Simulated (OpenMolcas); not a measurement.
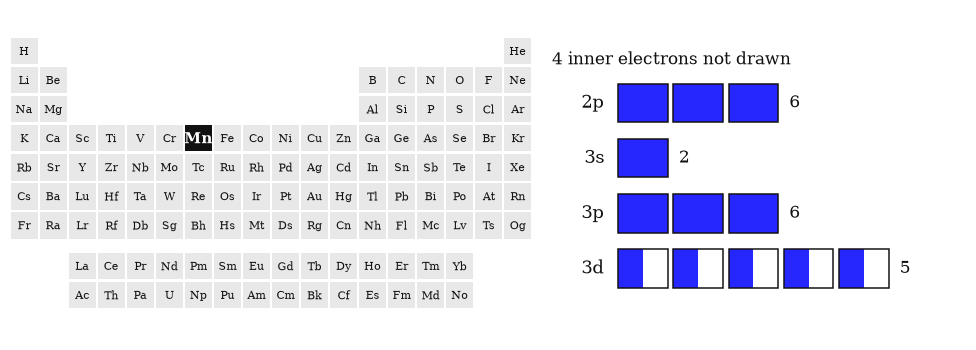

**Figure 1.** Left, the place of manganese in the periodic table; right, the outer shells of the leading configuration of the lowest level: a box for each of the 2l + 1 orbitals, shaded by the share of the shell that is filled, with the electron count at the right.

# Run report: Mn²⁺, multiconfigurational calculation (part 1 of 2)

System: Mn²⁺, among 4 point charges of −3 e at 1.99 Å, tetrahedron (Td), whose field is part of the energies.
Method: state-averaged CASSCF, active space 5 electrons in the shell 3d, basis ANO-RCC-VDZP, DKH2 scalar Hamiltonian, spin-orbit coupling by RASSI with atomic mean-field integrals (OpenMolcas).

Summary:

| quantity | value |
| --- | --- |
| outcome | converged |
| energy of the lowest spin-free term | −1163.02181 hartree |
| energy of the lowest spin-orbit level | −1163.02187 hartree |
| largest spread among components of a term | 0.0 cm⁻¹ |
| hardware | 1 thread of Arm Neoverse V1, 24 GiB of memory available, shared host |
| wall time | 27 s |

Remarks:

Without dynamic correlation the splittings between terms come out too large, often by 20 to 50 %. To bear in mind: point charges lack covalency, field too small at true ligand charges.

The input:
```
&GATEWAY
Coord
1

Mn 0.0 0.0 0.0
Basis=ANO-RCC-VDZP
Group=NoSym
NoMove
AngMom=0.0 0.0 0.0
AMFI
XField
4 Angstrom 0
1.148927 1.148927 1.148927 -3.000000
1.148927 -1.148927 -1.148927 -3.000000
-1.148927 1.148927 -1.148927 -3.000000
-1.148927 -1.148927 1.148927 -3.000000
&SEWARD
&RASSCF
FileOrb=start.orb
Symmetry=1
Spin=6
nActEl=5 0 0
Inactive=9
Ras2=5
CIRoot=1 1 1
SDav=1
CIMx=300
Iter=120 100
PrWF=0.3
OrbListing=Nothing
MaxOrb=0
>>> COPY $Project.JobIph JOB001
&RASSCF
FileOrb=start.orb
Symmetry=1
Spin=4
nActEl=5 0 0
Inactive=9
Ras2=5
CIRoot=24 24 1
SDav=24
CIMx=300
Iter=120 100
PrWF=0.3
OrbListing=Nothing
MaxOrb=0
>>> COPY $Project.JobIph JOB002
&RASSCF
FileOrb=start.orb
Symmetry=1
Spin=2
nActEl=5 0 0
Inactive=9
Ras2=5
CIRoot=75 75 1
SDav=75
CIMx=300
Iter=120 100
PrWF=0.3
OrbListing=Nothing
MaxOrb=0
>>> COPY $Project.JobIph JOB003
&RASSI
NrOfJobIphs=3 1 24 75
1
1 2 3 4 5 6 7 8 9 10 11 12 13 14 15 16 17 18 19 20 21 22 23 24
1 2 3 4 5 6 7 8 9 10 11 12 13 14 15 16 17 18 19 20 21 22 23 24 25 26 27
28 29 30 31 32 33 34 35 36 37 38 39 40 41 42 43 44 45 46 47 48 49 50 51
52 53 54 55 56 57 58 59 60 61 62 63 64 65 66 67 68 69 70 71 72 73 74 75
IphNames
JOB001
JOB002
JOB003
EJob
SpinOrbit
DIPRint=1.0
SOCoupling=1000.0
Subsets=2
Property=9
'ANGMOM' 1 'ANGMOM' 2 'ANGMOM' 3 'MLTPL  1' 1 'MLTPL  1' 2 'MLTPL  1' 3
'AMFI' 1 'AMFI' 2 'AMFI' 3
SOProperty=3
'ANGMOM' 1 'ANGMOM' 2 'ANGMOM' 3
```

The file start.orb holds starting orbitals from an earlier step. A driver script formed the levels outside the program, from RASSI's spin-orbit matrix and the active-space energies, averaged over the components of each term or state.

Command:
```bash
OMP_NUM_THREADS=1 MOLCAS_MEM=1689 MOLCAS_PROJECT=a pymolcas a.inp > a.log  # once for each step of the input, in one work folder
```

Log (extracts):
```
--- SEWARD ---
Basis set label: MN.ANO-RCC...5S4P2D1F.

      Electronic valence basis set:
      ------------------
      Associated Effective Charge  25.000000 au
      Associated Actual Charge     25.000000 au
      Nuclear Model: Point charge

      Shell  nPrim  nBasis  Cartesian Spherical Contaminant
         s      21       5        X
         p      15       4        X
         d      10       2                 X
         f       6       1                 X
                  Relativistic Douglas-Kroll-Hess integrals:
                    - DKH order of Hamiltonian: 2
                    - DKH order of Properties : 0
                  Atomic mean-field integrals
--- RASSCF ---
Wave function specifications:
      -----------------------------

      Number of closed shell electrons          18
      Number of electrons in active shells       5
      Max number of holes in RAS1 space          0
      Max nr of electrons in RAS3 space          0
      Number of inactive orbitals                9
      Number of active orbitals                  5
      Number of secondary orbitals              20
      Spin quantum number                      2.5
      State symmetry                             1
Orbital specifications:
      -----------------------

      Symmetry species                           1
                                                 a
      Frozen orbitals                            0
      Inactive orbitals                          9
      Active orbitals                            5
      RAS1 orbitals                              0
      RAS2 orbitals                              5
      RAS3 orbitals                              0
      Secondary orbitals                        20
      Deleted orbitals                           0
      Number of basis functions                 34
      Number of CSFs                             1
      Number of root(s) required                 1
      Iter CI   SX   CI       RASSCF       Energy    max ROT     max BLB   max BLB  Level Ln srch  Step   QN
          iter iter root      energy       change     param      element    value   shift minimum  type update
 Nr of preliminary CI iterations:   1
      Total energies have been shifted. Add                -1000.00 au
        1   1    7    1  -162.96919657    0.00E+00  -7.13E-02   13  26 1  1.03E-01*  0.50   0.00    SX    NO
        2   1    7    1  -163.01049341   -4.13E-02*  4.47E-02    9  22 1  6.99E-02*  0.57   0.00    SX    NO
        3   1    7    1  -163.01897133   -8.48E-03* -1.81E-02    8  21 1 -2.63E-02*  0.52   0.00    SX    NO
        4   1    6    1  -163.02101861   -2.05E-03*  1.19E-02   10  19 1  9.49E-03*  0.53   0.00    SX    NO
        5   1    6    1  -163.02156971   -5.51E-04* -1.16E-02    9  22 1 -6.54E-03*  0.52   1.46    QN   YES
        6   1    6    1  -163.02180130   -2.32E-04*  1.11E-03   12  25 1  1.54E-03*  0.52   1.10    QN   YES
        7   1    5    1  -163.02180815   -6.85E-06* -5.12E-04   14  27 1  4.84E-04*  0.52   1.36    QN   YES
        8   1    5    1  -163.02180922   -1.07E-06* -7.30E-05    8  21 1  1.19E-04*  0.52   1.13    QN   YES
        9   1    4    1  -163.02180926   -4.04E-08* -1.28E-05    9  22 1  3.40E-05   0.52   1.12    QN   YES
       10   1    3    1  -163.02180926   -1.21E-09  -1.58E-06    9  22 1  4.15E-06   0.52   1.13    QN   YES
      Convergence after 10 iterations
       11   1    3    1  -163.02180926   -5.41E-11  -1.58E-06    9  10 1 -1.12E-06   0.52   1.13    QN   YES
      Natural orbitals and occupation numbers for root  1
      sym 1:   1.000000   1.000000   1.000000   1.000000   1.000000
::    RASSCF root number  1 Total energy:  -1163.02180926
--- RASSCF ---
Wave function specifications:
      -----------------------------

      Number of closed shell electrons          18
      Number of electrons in active shells       5
      Max number of holes in RAS1 space          0
      Max nr of electrons in RAS3 space          0
      Number of inactive orbitals                9
      Number of active orbitals                  5
      Number of secondary orbitals              20
      Spin quantum number                      1.5
      State symmetry                             1
Orbital specifications:
      -----------------------

      Symmetry species                           1
                                                 a
      Frozen orbitals                            0
      Inactive orbitals                          9
      Active orbitals                            5
      RAS1 orbitals                              0
      RAS2 orbitals                              5
      RAS3 orbitals                              0
      Secondary orbitals                        20
      Deleted orbitals                           0
      Number of basis functions                 34
      Number of CSFs                            24
      Number of root(s) required                24
      Iter CI   SX   CI       RASSCF       Energy    max ROT     max BLB   max BLB  Level Ln srch  Step   QN
          iter iter root      energy       change     param      element    value   shift minimum  type update
 Nr of preliminary CI iterations:   1
      Total energies have been shifted. Add                -1000.00 au
        1   1    6    0  -162.84308286    0.00E+00   1.48E-02   12  25 1 -2.34E-02*  0.52   0.00    SX    NO
        2   1    7    0  -162.84476588   -1.68E-03*  2.82E-03    9  20 1 -2.63E-02*  0.49   0.00    SX    NO
        3   1    6    0  -162.84504165   -2.76E-04* -3.30E-03   13  26 1 -3.82E-03*  0.50   0.00    SX    NO
        4   1    5    0  -162.84509862   -5.70E-05* -1.06E-03    9  20 1 -4.78E-03*  0.50   0.00    SX    NO
        5   1    6    0  -162.84511212   -1.35E-05*  8.82E-04    9  20 1  1.11E-03*  0.50   0.85    QN   YES
        6   1    5    0  -162.84511613   -4.01E-06*  5.04E-04   10  19 1  2.98E-04*  0.50   1.57    LS   YES
        7   1    5    0  -162.84511675   -6.14E-07*  2.40E-04   12  25 1  3.13E-04*  0.50   1.00    QN   YES
        8   1    4    0  -162.84511700   -2.56E-07* -7.74E-05   12  25 1  9.36E-05   0.50   1.26    QN   YES
        9   1    4    0  -162.84511702   -2.09E-08*  1.35E-05    9  20 1  2.67E-05   0.50   1.13    QN   YES
       10   1    4    0  -162.84511702   -9.80E-10   2.27E-06    9  20 1  5.35E-06   0.50   1.18    QN   YES
      Convergence after 10 iterations
       11   1    4    0  -162.84511702   -4.12E-11   2.27E-06   11  24 1 -5.17E-07   0.50   1.18    QN   YES
      Natural orbitals and occupation numbers for root  1
      sym 1:   1.056856   0.943400   1.007170   0.999720   0.992855
      Natural orbitals and occupation numbers for root  2
      sym 1:   0.994576   0.980541   1.024449   0.955802   1.044632
      Natural orbitals and occupation numbers for root  3
      sym 1:   0.985848   1.045867   1.024763   0.954517   0.989005
::    RASSCF root number  1 Total energy:  -1162.88365355
::    RASSCF root number  2 Total energy:  -1162.88365355
::    RASSCF root number  3 Total energy:  -1162.88365355
::    RASSCF root number  4 Total energy:  -1162.88303149
::    RASSCF root number  5 Total energy:  -1162.88303149
::    RASSCF root number  6 Total energy:  -1162.88303149
::    RASSCF root number  7 Total energy:  -1162.88192655
::    RASSCF root number  8 Total energy:  -1162.88097227
::    RASSCF root number  9 Total energy:  -1162.88097227
::    RASSCF root number 10 Total energy:  -1162.85830035
::    RASSCF root number 11 Total energy:  -1162.85830035
::    RASSCF root number 12 Total energy:  -1162.85830035
::    RASSCF root number 13 Total energy:  -1162.85059529
::    RASSCF root number 14 Total energy:  -1162.85059529
::    RASSCF root number 15 Total energy:  -1162.85059529
::    RASSCF root number 16 Total energy:  -1162.84650578
::    RASSCF root number 17 Total energy:  -1162.84650578
::    RASSCF root number 18 Total energy:  -1162.79066194
::    RASSCF root number 19 Total energy:  -1162.79066194
::    RASSCF root number 20 Total energy:  -1162.79066194
::    RASSCF root number 21 Total energy:  -1162.78749591
::    RASSCF root number 22 Total energy:  -1162.78749591
::    RASSCF root number 23 Total energy:  -1162.78749591
::    RASSCF root number 24 Total energy:  -1162.78471033
--- RASSCF ---
Wave function specifications:
      -----------------------------

      Number of closed shell electrons          18
      Number of electrons in active shells       5
      Max number of holes in RAS1 space          0
      Max nr of electrons in RAS3 space          0
      Number of inactive orbitals                9
      Number of active orbitals                  5
      Number of secondary orbitals              20
      Spin quantum number                      0.5
      State symmetry                             1
Orbital specifications:
      -----------------------

      Symmetry species                           1
                                                 a
      Frozen orbitals                            0
      Inactive orbitals                          9
      Active orbitals                            5
      RAS1 orbitals                              0
      RAS2 orbitals                              5
      RAS3 orbitals                              0
      Secondary orbitals                        20
      Deleted orbitals                           0
      Number of basis functions                 34
      Number of CSFs                            75
      Number of root(s) required                75
      Iter CI   SX   CI       RASSCF       Energy    max ROT     max BLB   max BLB  Level Ln srch  Step   QN
          iter iter root      energy       change     param      element    value   shift minimum  type update
 Nr of preliminary CI iterations:   1
      Total energies have been shifted. Add                -1000.00 au
        1   1    6    0  -162.74030854    0.00E+00   7.82E-03   13  26 1 -1.18E-02*  0.50   0.00    SX    NO
        2   1    7    0  -162.74088977   -5.81E-04* -1.66E-03    9  20 1 -1.60E-02*  0.48   0.00    SX    NO
        3   1    6    0  -162.74098919   -9.94E-05* -2.03E-03    9  20 1  2.84E-03*  0.49   0.00    SX    NO
        4   1    6    0  -162.74101097   -2.18E-05* -5.68E-04    9  20 1 -3.14E-03*  0.48   0.00    SX    NO
        5   1    6    0  -162.74101637   -5.39E-06* -4.81E-04    9  20 1  9.04E-04*  0.48   0.79    QN   YES
        6   1    5    0  -162.74101800   -1.64E-06* -2.07E-04   13  18 1  1.89E-04*  0.48   1.43    LS   YES
        7   1    5    0  -162.74101817   -1.63E-07*  2.13E-04    9  20 1 -2.78E-04*  0.48   1.00    QN   YES
        8   1    5    0  -162.74101833   -1.66E-07* -7.95E-05   12  25 1  5.36E-05   0.48   1.37    QN   YES
        9   1    3    0  -162.74101835   -1.57E-08* -5.50E-06    9  20 1  1.33E-05   0.48   1.05    QN   YES
       10   1    3    0  -162.74101835   -2.99E-10  -1.73E-06    9  20 1  4.45E-06   0.48   1.36    QN   YES
      Convergence after 10 iterations
       11   1    3    0  -162.74101835   -2.86E-11  -1.73E-06   13  26 1 -2.01E-07   0.48   1.36    QN   YES
      Natural orbitals and occupation numbers for root  1
      sym 1:   0.866444   1.200335   0.866444   0.866444   1.200335
      Natural orbitals and occupation numbers for root  2
      sym 1:   0.972795   1.275559   0.745584   0.742505   1.263556
      Natural orbitals and occupation numbers for root  3
      sym 1:   0.746169   1.276125   0.972250   0.743029   1.262428
::    RASSCF root number  1 Total energy:  -1162.82523314
::    RASSCF root number  2 Total energy:  -1162.82439839
::    RASSCF root number  3 Total energy:  -1162.82439839
::    RASSCF root number  4 Total energy:  -1162.82439839
::    RASSCF root number  5 Total energy:  -1162.82351767
::    RASSCF root number  6 Total energy:  -1162.82351767
::    RASSCF root number  7 Total energy:  -1162.82351767
::    RASSCF root number  8 Total energy:  -1162.82334090
::    RASSCF root number  9 Total energy:  -1162.82334090
::    RASSCF root number 10 Total energy:  -1162.82334090
::    RASSCF root number 11 Total energy:  -1162.82304904
::    RASSCF root number 12 Total energy:  -1162.82304904
::    RASSCF root number 13 Total energy:  -1162.82255598
::    RASSCF root number 14 Total energy:  -1162.80141829
::    RASSCF root number 15 Total energy:  -1162.80141829
::    RASSCF root number 16 Total energy:  -1162.80141829
::    RASSCF root number 17 Total energy:  -1162.79616103
::    RASSCF root number 18 Total energy:  -1162.79616103
::    RASSCF root number 19 Total energy:  -1162.79413559
::    RASSCF root number 20 Total energy:  -1162.79086145
::    RASSCF root number 21 Total energy:  -1162.79086145
::    RASSCF root number 22 Total energy:  -1162.79086145
::    RASSCF root number 23 Total energy:  -1162.78783239
::    RASSCF root number 24 Total energy:  -1162.78783239
::    RASSCF root number 25 Total energy:  -1162.78783239
::    RASSCF root number 26 Total energy:  -1162.77853762
::    RASSCF root number 27 Total energy:  -1162.77853762
::    RASSCF root number 28 Total energy:  -1162.77853762
::    RASSCF root number 29 Total energy:  -1162.77706368
::    RASSCF root number 30 Total energy:  -1162.77706368
```

(Continued in part 2.)
